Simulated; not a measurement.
Geometry relaxation, with input and output: Yb₃Si₅

System: Yb₃Si₅ (P-62m, 8 atoms in the cell).
Method: DFT r2SCAN, scalar-relativistic, plane waves, PAW, no spin polarisation.

The structure derives from a Materials Project entry. Figures and captions count atoms from 1; the log counts them from 0 in places.

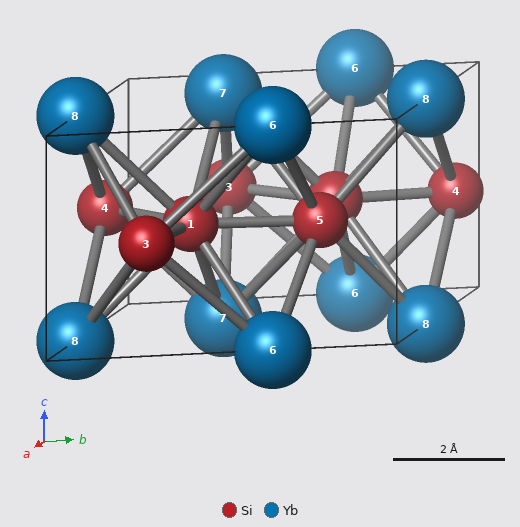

The structure as given in the input (ball-and-stick view of the cell of the calculation, seen slightly off an axis; atoms are numbered from 1 in the order of the input). An atom can appear more than once, as a periodic image.

The input
```yaml
crystal:
  lattice:
    - [6.6388085493, 0.0, 0.0]
    - [-3.3194042747, 5.7493768546, 0.0]
    - [0.0, 0.0, 4.1290253883]
  atoms:
    - { symbol: Si, position: [0.6666666667, 0.3333333333, 0.5] }
    - { symbol: Si, position: [0.3333333333, 0.6666666667, 0.5] }
    - { symbol: Si, position: [0.0, 0.2858259682, 0.5] }
    - { symbol: Si, position: [0.2858259682, 0.0, 0.5] }
    - { symbol: Si, position: [0.7141740318, 0.7141740318, 0.5] }
    - { symbol: Yb, position: [0.0, 0.6461009206, 0.0] }
    - { symbol: Yb, position: [0.3538990794, 0.3538990794, 0.0] }
    - { symbol: Yb, position: [0.6461009206, 0.0, 0.0] }
basis:
  ecutwfc: 500
kpoints:
  mp_grid: { grid: [6, 6, 8] }
hamiltonian:
  xc: r2scan
scf:
  occupations: { method: gaussian, width: 0.05 }
output:
  forces: true
  stress: true
  eigenvalues: true
relax:
  adjacent_minimum: "off"
  f_tol: 0.005
  max_steps: 80
  cell: { stress_tol: 0.05 }
```

Launched with:
```bash
dft run input.yaml --threads 8 --pin off --max-ram 14336MiB --backend cpu --events-out ev --progress --plain --runs-dir out
```

Log
```
Engine: dft, x86_64-unknown-linux-gnu
Pseudopotentials: kind: paw
Pseudopotential: Si, paw, valence charge 4, recommended cutoff 500 eV (meta_gga), Si.paw
Pseudopotential: Yb, paw, valence charge 24, recommended cutoff 500 eV (meta_gga), Yb.paw
Functional definition: r2SCAN
  parameter k0 = 0.174
  parameter k1 = 0.065
  parameter a1 = 4.9479
  exchange = r2scan_x(k0 = k0, k1 = k1, a1 = a1)
  correlation = r2scan_c
Crystal: 8 atoms, lattice volume = 157.601 Å³
Basis set: ecut = 500 eV, 3987 PW (Γ), exchange–correlation on 200×200×128 points (64 copies of the dense FFT grid, shifted against one another)
Bands: 56, of which v1, the nominal top of the filled ones, is band 46 counted from 1 (45 counted from 0)
Symmetry: 12 space group operations
Space group: P-62m (ITA 189), of the structure as read, at distance tolerance 5.4e-5 Å
k-points: 35 of 288 (time reversal used)
Non-local potential: Si, projectors of the file, l = 0: 2, l = 1: 2, l = 2: 2
Non-local potential: Yb, projectors of the file, l = 0: 3, l = 1: 2, l = 2: 2, l = 3: 3
PAW form: soft (Blöchl's): semilocal exchange-correlation on the pseudo side does not see the compensation charge
PAW frozen core: Si, regenerated for the run's functional (the file was generated under x = pbe(κ = 0.804, μ = 0.2195149727645171), c = pbe(β = 0.06672455060314922))
PAW frozen core: Yb, regenerated for the run's functional (the file was generated under x = pbe(κ = 0.804, μ = 0.2195149727645171), c = pbe(β = 0.06672455060314922))
PAW one-centre angular grid: Si, 302 points (default); XC on 160 Gauss nodes
PAW one-centre angular grid: Yb, 2702 points (default); XC on 160 Gauss nodes
Initial density: superposition of atomic densities (neutral atoms: chi_scale 0, normalization atom), corrected by the library's trained network
Initial wavefunctions: pseudopotential atomic-orbital guess
Functional: x = r2scan, c = r2scan; τ floored in thin density (d = 2e-4 eV/Å³)
SCF iter   1: F=—  HF=-44617.788791 eV  |F-HF|=—  |Δ(HF+E_count)|=         —  Δρ=4.36e-2  dr2=2.76e0  dr2_τ=7.45e-2  ethr=1.77e-3  ⟨swp⟩=6.8  Hψ=8385  notcnv=0  defer=30
preconditioner: auto → Kerker (q_TF=auto, 2.494 Å⁻¹)  [metal: Δε(μ)=0.016 eV  Ē_g=9.880 eV  σ=0.050 eV  W_gap=0.17  n_scr=44 (ndim 8)  ℏωp=27.4 eV  f_vac=0.000  D(μ)=5.47/eV (n_scr^D=44)]
SCF iter   2: F=—  HF=-44623.868548 eV  |F-HF|=—  |Δ(HF+E_count)|=    6.08e0  Δρ=2.66e-1  dr2=1.01e2  dr2_τ=9.08e-2  ethr=1.77e-3  ⟨swp⟩=5.1  Hψ=5969  notcnv=0  defer=121  recentre
SCF iter   3: F=—  HF=-44617.676470 eV  |F-HF|=—  |Δ(HF+E_count)|=    6.19e0  Δρ=2.08e-2  dr2=6.37e-1  dr2_τ=1.81e-3  ethr=1.77e-3  ⟨swp⟩=3.5  Hψ=4971  notcnv=0  defer=105
SCF iter   4: F=—  HF=-44617.582334 eV  |F-HF|=—  |Δ(HF+E_count)|=   9.41e-2  Δρ=4.60e-3  dr2=3.25e-2  dr2_τ=3.49e-4  ethr=6.92e-4  ⟨swp⟩=2.0  Hψ=2507  notcnv=0  defer=136
SCF iter   5: F=—  HF=-44617.588899 eV  |F-HF|=—  |Δ(HF+E_count)|=   6.56e-3  Δρ=6.96e-3  dr2=6.68e-2  dr2_τ=6.82e-5  ethr=3.53e-5  ⟨swp⟩=2.0  Hψ=2795  notcnv=0  defer=136
SCF iter   6: F=—  HF=-44617.582641 eV  |F-HF|=—  |Δ(HF+E_count)|=   6.26e-3  Δρ=4.70e-3  dr2=3.42e-2  dr2_τ=2.34e-5  ethr=3.53e-5  ⟨swp⟩=2.2  Hψ=2975  notcnv=0  defer=136
SCF iter   7: F=—  HF=-44617.582856 eV  |F-HF|=—  |Δ(HF+E_count)|=   2.15e-4  Δρ=4.55e-3  dr2=3.09e-2  dr2_τ=2.36e-5  ethr=3.53e-5  ⟨swp⟩=1.0  Hψ=1824  notcnv=0  defer=136
SCF iter   8: F=—  HF=-44617.581142 eV  |F-HF|=—  |Δ(HF+E_count)|=   1.71e-3  Δρ=2.67e-3  dr2=1.09e-2  dr2_τ=8.47e-6  ethr=3.36e-5  ⟨swp⟩=1.0  Hψ=1824  notcnv=0  defer=136
SCF iter   9: F=—  HF=-44617.580574 eV  |F-HF|=—  |Δ(HF+E_count)|=   5.68e-4  Δρ=1.73e-3  dr2=4.52e-3  dr2_τ=1.37e-6  ethr=1.19e-5  ⟨swp⟩=1.0  Hψ=1824  notcnv=0  defer=136
SCF iter  10: F=—  HF=-44617.580236 eV  |F-HF|=—  |Δ(HF+E_count)|=   3.38e-4  Δρ=1.78e-4  dr2=3.45e-5  dr2_τ=6.29e-7  ethr=4.91e-6  ⟨swp⟩=1.1  Hψ=1909  notcnv=0  defer=136
SCF iter  11: F=—  HF=-44617.580226 eV  |F-HF|=—  |Δ(HF+E_count)|=   1.07e-5  Δρ=7.67e-5  dr2=9.77e-6  dr2_τ=9.89e-8  ethr=3.75e-8  ⟨swp⟩=2.0  Hψ=3129  notcnv=0  defer=134
SCF iter  12: F=—  HF=-44617.580225 eV  |F-HF|=—  |Δ(HF+E_count)|=   7.38e-7  Δρ=9.05e-6  dr2=3.13e-7  dr2_τ=3.63e-8  ethr=1.06e-8  ⟨swp⟩=2.1  Hψ=2565  notcnv=0  defer=134
SCF iter  13: F=—  HF=-44617.580225 eV  |F-HF|=—  |Δ(HF+E_count)|=   1.09e-7  Δρ=1.09e-5  dr2=1.44e-7  dr2_τ=1.07e-9  ethr=1.09e-10  ⟨swp⟩=11.5  Hψ=9930  notcnv=0
SCF iter  14: F=-44617.580225 eV  HF=-44617.580225 eV  |F-HF|=5.58e-8  |Δ(HF+E_count)|=   2.98e-8  Δρ=3.55e-6  dr2=1.57e-8  dr2_τ=2.17e-10  ethr=1.09e-10  ⟨swp⟩=4.2  Hψ=6827  notcnv=0
SCF 1 converged in 14 iterations: F = -44617.580225 eV  dr2 = 1.57e-8
  greatest PAW one-centre occupation: 0.997 electrons in one spin orbital (limit 2), on the Yb atom at site 7 (counted from 0), in its partial waves of l = 0
relax step   1: F+E_penalty+E_count = -44617.58022480 eV  Δ(F+E_penalty+E_count) = +0.000e0 eV  max|allowed force component| = 2.642e-3 eV/Å  Δτ_max = 0.0000 Å  P = -0.006 GPa  Ω = 157.601 Å³  (14 SCF iters, dr2 threshold 1.00e-7 eV, accepted)
Initial density: handed on by an earlier stage of this run
Initial wavefunctions: pseudopotential atomic-orbital guess (no wavefunctions were taken with the density)
iter 1 solved again at ethr=4.17e-6 eV; its pass at ethr=3.10e-3 eV (dr2=3.84e-3 eV) is discarded
SCF iter   1: F=—  HF=-44617.580213 eV  |F-HF|=—  |Δ(HF+E_count)|=         —  Δρ=4.75e-6  dr2=2.73e-8  dr2_τ=4.42e-10  ethr=4.17e-6  ⟨swp⟩=2.7  Hψ=12669  notcnv=0
eigensolver tolerance schedule: the retry pair's looser diagonalisation over-reported the residual by 140281.85 of it (diagonalisation noise at an unbounded share of the residual, at the tolerance the schedule requests for it); recorded, not acted on — ethr = c·dr2/N_el stays at c = 1.0e-1
preconditioner: auto → Kerker (q_TF=auto, 2.494 Å⁻¹)  [metal: Δε(μ)=0.009 eV  Ē_g=9.572 eV  σ=0.050 eV  W_gap=0.10  n_scr=44 (ndim 8)  ℏωp=27.4 eV  f_vac=0.000  D(μ)=8.45/eV (n_scr^D=70)]
SCF iter   2: F=—  HF=-44617.580225 eV  |F-HF|=—  |Δ(HF+E_count)|=   1.22e-5  Δρ=3.34e-5  dr2=1.61e-6  dr2_τ=2.11e-9  ethr=2.97e-11  ⟨swp⟩=3.9  Hψ=5907  notcnv=0
SCF iter   3: F=—  HF=-44617.580225 eV  |F-HF|=—  |Δ(HF+E_count)|=   1.58e-7  Δρ=2.61e-6  dr2=1.37e-8  dr2_τ=1.36e-10  ethr=2.97e-11  ⟨swp⟩=2.1  Hψ=3585  notcnv=0
SCF iter   4: F=—  HF=-44617.580225 eV  |F-HF|=—  |Δ(HF+E_count)|=  1.16e-10  Δρ=9.28e-7  dr2=1.35e-9  dr2_τ=2.80e-11  ethr=1.49e-11  ⟨swp⟩=2.3  Hψ=3117  notcnv=0
SCF iter   5: F=—  HF=-44617.580225 eV  |F-HF|=—  |Δ(HF+E_count)|=  6.11e-10  Δρ=8.51e-7  dr2=1.03e-9  dr2_τ=8.01e-12  ethr=1.47e-12  ⟨swp⟩=2.0  Hψ=2970  notcnv=0
SCF iter   6: F=—  HF=-44617.580225 eV  |F-HF|=—  |Δ(HF+E_count)|=  1.60e-10  Δρ=2.27e-7  dr2=8.12e-11  dr2_τ=2.92e-12  ethr=1.12e-12  ⟨swp⟩=2.9  Hψ=3791  notcnv=0
SCF iter   7: F=-44617.580225 eV  HF=-44617.580225 eV  |F-HF|=2.18e-11  |Δ(HF+E_count)|=  1.46e-11  Δρ=1.74e-7  dr2=3.77e-11  dr2_τ=2.10e-13  ethr=1.00e-12  ⟨swp⟩=4.0  Hψ=6885  notcnv=0
SCF 2 converged in 7 iterations: F = -44617.580225 eV  dr2 = 3.77e-11
  greatest PAW one-centre occupation: 0.997 electrons in one spin orbital (limit 2), on the Yb atom at site 6 (counted from 0), in its partial waves of l = 0
relax step   2: F+E_penalty+E_count = -44617.58022485 eV  Δ(F+E_penalty+E_count) = -5.078e-8 eV  max|allowed force component| = 2.615e-3 eV/Å  Δτ_max = 0.0000 Å  P = -0.006 GPa  Ω = 157.601 Å³  stress off target by 1.36e-2 GPa  SCF on the basis re-selected at this cell (its energy is not comparable with the rows above)  (7 SCF iters)
```

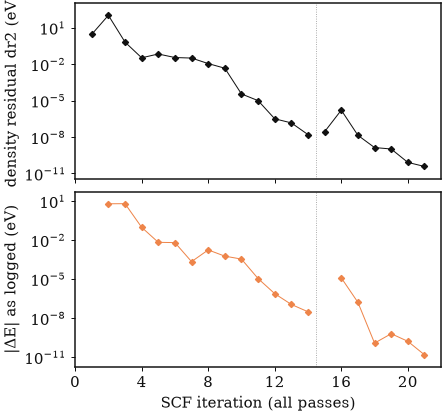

Convergence of the self-consistent field: density residual dr2 and size of the energy change against the SCF iteration. The dotted lines part the SCF passes of the relaxation: geometry steps, rejected trials and re-solves on a re-selected basis. The passes take 14 and 7 iterations.

```
basis re-selected at this cell: Δ(F+E_penalty+E_count) = -5.078e-8 eV, ΔP = -0.000 GPa vs the last step (what re-selecting the basis moved, of the pressure what is left beyond the Pulay correction that the steps carried, after the strain that the cell walked since its last selection, with what the two solves' SCF thresholds leave and, on support functions, any second-order correction that the steps lacked; it is no measure of the basis error at this ecutwfc). This SCF's stress stands 1.36e-2 GPa from its target on what of the cell is left free (relax.cell.stress_tol is 5.00e-2 GPa) and its largest allowed force component is 2.62e-3 eV/Å (relax.f_tol is 5.00e-3 eV/Å): within both
SCF converged after 7 iterations
Free energy (F): -44617.580225 eV
Harris-Foulkes:  -44617.580225 eV  (|F-HF|=2.18e-11)
Internal energy: -44617.569658 eV  (E = F + TS)
E sigma→0 (E₀):  -44617.574942 eV
Entropy (-TS):   -0.010566 eV (-1.321 meV/atom)
Fermi energy:    11.649168 eV
--- Per-component energies (eV) ---
  E_band       = 179.083802
  E_kinetic    = 1293.711356
  E_local      = -19665.276909  (includes V_loc(G=0)·N_el)
  E_nonlocal   = 1717.039637
  E_hartree    = 8675.128143
  E_xc         = -753.171543
  E_vxc        = -954.849308  (∫ρ·V_xc dr)
  E_paw        = -24663.920404  (= ΣΔE_a)
  E_vpaw       = 385.460713  (= ΣTr[D̂ρ^β])
  E_aug_tail   = 0.000028  (compensation charges beyond the density's cutoff)
  E_vtau       = 52.741133  (kinetic-family band-sum trace: ∫τ·v_τ [+ j·A + Jᵃ·Aᵃ] dr)
  E_ewald      = -11223.245420
  E_core_change = 2.165454  (= ΣΔE_core)
  E_smearing   = -0.010566  (= −TS)
  E_closure    = -0.000000  (closes the sum)
  Σ components = -44617.580225   (vs F -44617.580225, Δ=0.00e0)
--- Forces (eV/Å), atoms counted from 1 ---
  atom   1  Si    -0.00000000    -0.00000000     0.00000000
  atom   2  Si    -0.00000000    -0.00000000     0.00000000
  atom   3  Si    -0.00062890     0.00108929     0.00000000
  atom   4  Si     0.00125780     0.00000000     0.00000000
  atom   5  Si    -0.00062890    -0.00108929     0.00000000
  atom   6  Yb    -0.00130758     0.00226479     0.00000000
  atom   7  Yb    -0.00130758    -0.00226479     0.00000000
  atom   8  Yb     0.00261515     0.00000000     0.00000000
  max |Σ_I F_I| component: 5.72e-17 eV/Å
--- Stress (GPa, compression-positive) ---
       -0.013610       0.000000       0.000000
        0.000000      -0.013610       0.000000
        0.000000       0.000000       0.007864
  P = ⅓ Tr σ = -0.0065 GPa (-0.065 kbar)
--- Band table (eV; the first three rows and the last of 35) ---
  k-point 0: bands = ["-41.1017", "-41.0921", "-41.0921", "-12.8831", "-12.8352", "-12.8301", "-12.8301", "-12.7896", "-12.7896", "-12.7751", "-12.6676", "-12.6676", "-0.1796", "3.2881", "3.6394", "3.6394", "6.2477", "6.2555", "6.2555", "9.6621", "10.1793", "10.6921", "10.6921", "10.9556", "10.9556", "11.1194", "11.2149", "11.2149", "11.2362", "11.2421", "11.2734", "11.2823", "11.2823", "11.3158", "11.3158", "11.3343", "11.3343", "11.3603", "11.3654", "11.3654", "11.4115", "11.4246", "11.4246", "11.4437", "11.5352", "11.5534", "11.5534", "12.9949", "13.7315", "14.0682", "14.7065", "14.7065", "15.2144", "15.2144", "16.1139", "16.1139"]
  k-point 1: bands = ["-41.1014", "-41.0919", "-41.0919", "-12.8801", "-12.8519", "-12.8276", "-12.8276", "-12.8018", "-12.8018", "-12.7732", "-12.6664", "-12.6664", "-0.0507", "3.2593", "3.6322", "3.6322", "6.2539", "6.4136", "6.4136", "8.7588", "10.0376", "10.4721", "10.4721", "11.0087", "11.0087", "11.1583", "11.2246", "11.2246", "11.2322", "11.2430", "11.2861", "11.2861", "11.3010", "11.3325", "11.3325", "11.3603", "11.3605", "11.3605", "11.3749", "11.3749", "11.4003", "11.4205", "11.4338", "11.4338", "11.5405", "11.5405", "12.2406", "12.7269", "14.0298", "14.2941", "14.2941", "14.5176", "15.5007", "15.5007", "16.2093", "16.2093"]
  k-point 2: bands = ["-41.1009", "-41.0914", "-41.0914", "-12.8918", "-12.8728", "-12.8310", "-12.8310", "-12.8217", "-12.8217", "-12.7688", "-12.6636", "-12.6636", "0.2906", "3.1890", "3.6134", "3.6134", "6.2639", "6.8320", "6.8320", "7.4643", "9.7679", "10.0929", "10.0929", "11.0254", "11.0254", "11.1016", "11.2528", "11.2528", "11.2532", "11.2580", "11.3001", "11.3001", "11.3006", "11.3268", "11.3268", "11.3528", "11.3528", "11.3569", "11.3649", "11.3759", "11.3759", "11.4099", "11.4099", "11.4161", "11.8265", "11.8265", "11.9567", "13.5088", "13.5088", "13.9062", "14.3595", "15.4333", "15.4333", "15.5911", "16.4095", "16.4095"]
  k-point 34: bands = ["-41.0949", "-41.0949", "-41.0919", "-12.9034", "-12.9034", "-12.8839", "-12.8440", "-12.8440", "-12.7914", "-12.7030", "-12.6948", "-12.6948", "1.5541", "1.5541", "2.9437", "6.0034", "6.0034", "7.5260", "7.5260", "8.0345", "8.4002", "8.4660", "10.2140", "10.2140", "10.4866", "10.4866", "11.1780", "11.1780", "11.2390", "11.2873", "11.2873", "11.3067", "11.3288", "11.3424", "11.3426", "11.3430", "11.3430", "11.3457", "11.3457", "11.3549", "11.3583", "11.3583", "11.3697", "11.3697", "11.3844", "11.4811", "11.4811", "12.9368", "12.9368", "13.1452", "14.1782", "15.6590", "16.6029", "16.6029", "16.8951", "16.9005"]
--- Relaxed structure (1 steps of the walk, 1 accepted, 1 SCFs on fresh bases) ---
  F+E_penalty+E_count = -44617.58022485 eV   max|allowed force component| = 2.615e-3 eV/Å   (the final SCF, on the basis selected at the relaxed cell)
  cell:  # Å, volume = 157.6008 Å³
    - [6.638808549325915, 2.8867536913011476e-11, 0.0]
    - [-3.319404274687957, 5.749376854563124, 0.0]
    - [0.0, 0.0, 4.1290253883]
  atoms:
    - { symbol: Si, position: [0.6666666666666667, 0.33333333333333337, 0.5] }
    - { symbol: Si, position: [0.3333333333333333, 0.6666666666666667, 0.5] }
    - { symbol: Si, position: [0.0, 0.2858259682, 0.5] }
    - { symbol: Si, position: [0.28582596819999995, 4.0389678347315804e-28, 0.5] }
    - { symbol: Si, position: [0.7141740318, 0.7141740318, 0.5] }
    - { symbol: Yb, position: [0.0, 0.6461009206, 0.0] }
    - { symbol: Yb, position: [0.3538990794, 0.35389907940000004, 0.0] }
    - { symbol: Yb, position: [0.6461009205999999, 1.2116903504194741e-27, 0.0] }
```

Trajectory as extended XYZ (Å, eV, eV/Å), 2 frames, from step=1 to step=2
```
8
Lattice="6.6388 0.0000 0.0000 -3.3194 5.7494 0.0000 0.0000 0.0000 4.1290" Properties=species:S:1:pos:R:3:forces:R:3 step=1 energy=-44617.58022 pressure_GPa=-0.01
Si    3.3194    1.9165    2.0645    0.0000   0.0000   0.0000
Si    0.0000    3.8329    2.0645    0.0000   0.0000   0.0000
Si   -0.9488    1.6433    2.0645   -0.0006   0.0011   0.0000
Si    1.8975    0.0000    2.0645    0.0013   0.0000   0.0000
Si    2.3706    4.1061    2.0645   -0.0006  -0.0011   0.0000
Yb   -2.1447    3.7147    0.0000   -0.0013   0.0023   0.0000
Yb    1.1747    2.0347    0.0000   -0.0013  -0.0023   0.0000
Yb    4.2893    0.0000    0.0000    0.0026   0.0000   0.0000
8
Lattice="6.6388 0.0000 0.0000 -3.3194 5.7494 0.0000 0.0000 0.0000 4.1290" Properties=species:S:1:pos:R:3:forces:R:3 step=2 energy=-44617.58022 pressure_GPa=-0.01
Si    3.3194    1.9165    2.0645    0.0000   0.0000   0.0000
Si    0.0000    3.8329    2.0645    0.0000   0.0000   0.0000
Si   -0.9488    1.6433    2.0645   -0.0006   0.0011   0.0000
Si    1.8975    0.0000    2.0645    0.0013   0.0000   0.0000
Si    2.3706    4.1061    2.0645   -0.0006  -0.0011   0.0000
Yb   -2.1447    3.7147    0.0000   -0.0013   0.0023   0.0000
Yb    1.1747    2.0347    0.0000   -0.0013  -0.0023   0.0000
Yb    4.2893    0.0000    0.0000    0.0026   0.0000   0.0000
```

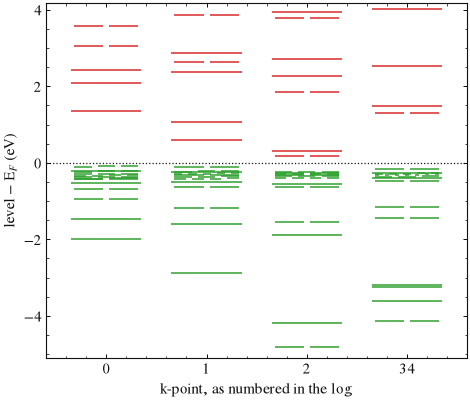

Kohn–Sham levels near the Fermi level (dotted) at the few k-points that the log prints; levels within 0.02 eV of each other stand side by side. The system is metallic on the full mesh.

Summary

```csv
quantity,value
outcome,converged
space group (tolerance 0.01 Å),P-62m (189)
electrons treated,92
free energy,−44617.5802 eV
Fermi energy,11.649 eV
gap on the k-point mesh,none (metallic)
pressure,−0.01 GPa
final volume,157.60 Å³
largest force (length of the vector) at the end,0.003 eV/Å
final cell,"a = 6.639 Å, b = 6.639 Å, c = 4.129 Å, α = 90.00°, β = 90.00°, γ = 120.00°"
hardware,"8 threads of Intel Xeon (Granite Rapids), 32 GiB of memory available, shared host"
wall time,9.3 s (CPU time 68 s)
peak memory,1.3 GiB
```
